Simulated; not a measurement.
**LuTl3 (Pm-3m): single point from a Python script**

What energy and properties does LuTl3 (Pm-3m) have at the given structure? Wanted for LuTl3 (Pm-3m): a single point.

Computed with an electronic-structure code through its Python package. Level of theory: DFT r2SCAN, plane waves, PAW.

## 1. Starting point

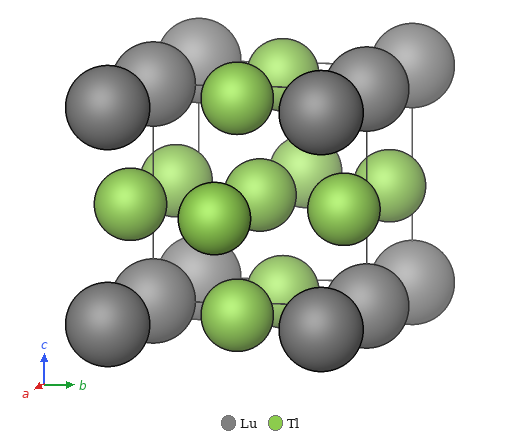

The structure that the script starts from, seen slightly off an axis (lutetium grey, thallium green). 2×1×1 cells are drawn. Atoms on cell faces are repeated.

No structure file is read: the coordinates are typed or built in the script.

## 2. Script

Input file lutl3_scf.py:

```python
# -*- coding: utf-8 -*-
'''SCF run for LuTl3.'''

import dft as az
from pymatgen.core import Lattice, Structure
from pymatgen.io.ase import AseAtomsAdaptor

pmg_structure = Structure(
    Lattice([(4.638, 0.0, 0.0), (0.0, 4.638, 0.0), (0.0, 0.0, 4.638)]),
    ['Lu', 'Tl', 'Tl', 'Tl'],
    [
        (0.0, 0.0, 0.0),
        (0.0, 0.5, 0.5),
        (0.5, 0.0, 0.5),
        (0.5, 0.5, 0.0),
    ],
)
system = az.Crystal.from_ase(AseAtomsAdaptor.get_atoms(pmg_structure))

# functional, basis and sampling
setup = system.calculation()
setup = setup.functional('r2SCAN')
setup = setup.kpoints(density=2.7).occupations('gaussian', width=100 * az.meV)
setup = setup.mixing('anderson', preconditioner='resta')
setup = setup.scf(tolerance=1e-07, extra_bands=12)
setup = setup.forces()
setup = setup.cutoff_correction(900).bader_charges()
result = setup.run()
summary = result.report

for key in ('converged', 'n_iterations', 'n_electrons', 'n_kpoints', 'n_pw', 'n_symmetry_ops', 'free_energy_ev', 'fermi_energy_ev'):
    print(f'{key:18s} {summary[key]}')

# forces, one row an atom
print('forces (eV/A)')
for site, force in zip(result.lattice.sites, summary['forces_ev_ang']):
    print(f'  {site.symbol:2s} {force[0]:9.4f} {force[1]:9.4f} {force[2]:9.4f}')

# estimate of what a larger basis would gain, without a second SCF
estimate = summary.get('cutoff_correction')
if estimate:
    print('towards {} eV the energy would change by {:.2f} meV/atom'.format(estimate['reference_ecutwfc_ev'], 1000 * estimate['energy_ev'] / len(result.lattice.sites)))

print(setup.to_yaml())

charges = result.bader_charges()
for atom in charges.atoms:
    print(f'Bader charge {atom.symbol:2s} {atom.partial_charge_e:+.3f} e')
```

## 3. The run

Launch:

```console
$ python lutl3_scf.py
```

Standard output:

```text
DeckWarning: basis.ecutwfc = 500 eV, auto-derived from the records' recommended cutoffs: set by Lu (their level for a meta-GGA)
converged          True
n_iterations       10
n_electrons        64.0
n_kpoints          10
n_pw               2517
n_symmetry_ops     48
free_energy_ev     -49120.261371245695
fermi_energy_ev    13.855852170891533
forces (eV/A)
  Lu   -0.0000    0.0000    0.0000
  Tl    0.0000   -0.0000    0.0000
  Tl    0.0000   -0.0000    0.0000
  Tl    0.0000   -0.0000    0.0000
towards 900.0 eV the energy would change by -1.51 meV/atom
crystal:
  lattice:
    - [4.638, 0.0, 0.0]
    - [0.0, 4.638, 0.0]
    - [0.0, 0.0, 4.638]
  atoms:
    - { symbol: Lu, position: [0.0, 0.0, 0.0] }
    - { symbol: Tl, position: [0.0, 0.5, 0.5] }
    - { symbol: Tl, position: [0.5, 0.0, 0.5] }
    - { symbol: Tl, position: [0.5, 0.5, 0.0] }
kpoints:
  mp_grid:
    kspacing: 0.37037037037037035
hamiltonian:
  xc: r2scan
scf:
  n_extra_bands: 12
  convergence:
    dr2_threshold: 1.0e-07
  mixing:
    algorithm: anderson
    preconditioner: resta
  occupations:
    method: gaussian
    width: 0.1
output:
  bader: true
  forces: true
  cutoff_correction: 900.0

Bader charge Lu +1.525 e
Bader charge Tl -0.508 e
Bader charge Tl -0.508 e
Bader charge Tl -0.508 e
```

(Warnings from the package without file and line.)

Run time: 20 s. Hardware: 1 thread of Arm Neoverse V2, shared host; peak memory 0.68 GiB.

Lines on the test bed's own set-up are left out of the output.

A comment line of the script is reworded here; the code is as run.

## 4. Size and end state of the run

The report of the run holds:

```tsv
item	value
SCF cycles in all	10
k-points solved	10
plane waves	2517
bands	44
valence electrons	64
free energy (eV)	-49120.26137
Fermi level (eV)	13.856
lowest empty less highest filled level on the mesh, by band count (eV)	-3.129
```

## 5. What came out

```
       quantity                                 value
    free energy  -49120.2614 eV (-12280.0653 eV/atom)
gap on the mesh                                  none
  largest force                            0.000 eV/Å
  Bader charges                  Lu +1.52, Tl -0.51 e
```

Filled and empty levels meet on the mesh: no gap at this level. All forces vanish by symmetry. Charge transfer by Bader reaches 1.5 e, on top of metallic bonding. Notes:
- An absolute Fermi energy rests on an arbitrary zero of the periodic potential and has no direct meaning.
- Spin-orbit coupling, which matters for elements this heavy, is left out.
